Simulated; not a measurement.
## PbSe (Fm-3m): birefringence under uniaxial strain

Cubic PbSe (Fm-3m) is strained along the cube axis z = [001] with x and y held fixed, and the static electronic response is computed along x and z.

The structure is cubic, space group Fm-3m (No. 225). The conventional cell has a = 6.121 Å, b = 6.121 Å, c = 6.121 Å, α = 90.00°, β = 90.00°, γ = 90.00°. Pb on site a is surrounded by 6 Se at 3.06 Å. Se on site b has 6 Pb at 3.06 Å as nearest neighbours.

Method: PBE, independent particles, k-mesh 6×6×6 with interpolation inside its cells, Gaussian parameter 0.1 eV.

Launch of the response step: `dft run input.yaml --threads 4 --pin off --max-ram 8192MiB --backend cpu --events-out ev --progress --plain --runs-dir out`. The series took 68 s in all, on 4 threads of Intel(R) Xeon(R) Platinum 8259CL CPU @ 2.50GHz (Skylake/Cascade Lake), with other jobs on the host.

| strain along z (%) | ε∞ along x | ε∞ along z | ε_z − ε_x |
| --- | --- | --- | --- |
| -2.0 | 23.9925 | 25.4949 | +1.5023 |
| -1.0 | 23.3342 | 24.0587 | +0.7245 |
| +0.0 | 22.8716 | 22.8716 | +0.0000 |
| +1.0 | 22.5899 | 21.9137 | -0.6762 |
| +2.0 | ? | ? | ? |
| +3.0 | 22.2369 | 20.3066 | -1.9302 |

To first order the splitting is linear in the strain, ε_z − ε_x = −ε² (p₁₁ − p₁₂) · strain.

Working, on the rows shown:

| x = strain | y = ε_z − ε_x |
| --- | --- |
| -0.02 | 1.5023 |
| -0.01 | 0.7245 |
| 0 | 0 |
| 0.01 | -0.6762 |
| 0.03 | -1.9302 |

Means: x̄ = 0.002, ȳ = -0.07592. Σ(x − x̄)(y − ȳ) = -0.1012, Σ(x − x̄)² = 0.00148. Slope = -0.1012 / 0.00148 = -68.38; intercept = ȳ − slope · x̄ = 0.060836. The line misses the rows shown by at most 0.074.

Predict the last column of the withheld row from the fit.

At x = 0.02 the line gives y = -1.3067. The run gave -1.3185, so the interpolation is off by 0.012, 0.3 % of the range in the table.

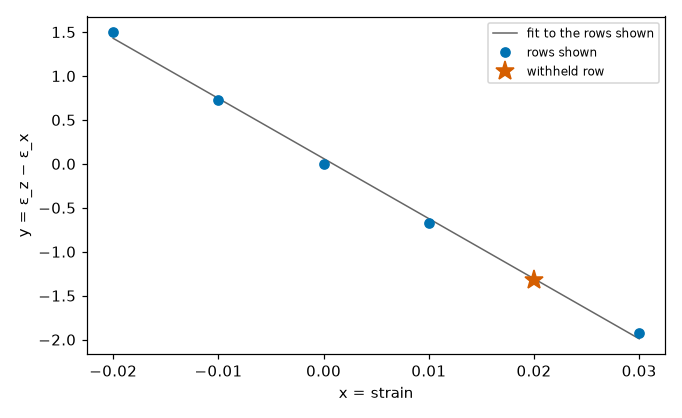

Between the rows on either side of x = 0 the slope is (-0.6762 − 0.7245) / (0.01 − (-0.01)) = -70.03. So p₁₁ − p₁₂ = +70.03 / 22.87² = +0.134, and 1 % of strain gives n_z − n_x = -0.0732. These are long-wavelength values at fixed fractional positions; over small gaps they hang strongly on the gap. Excitons are left out and so are local fields. Spin-orbit coupling is left out.
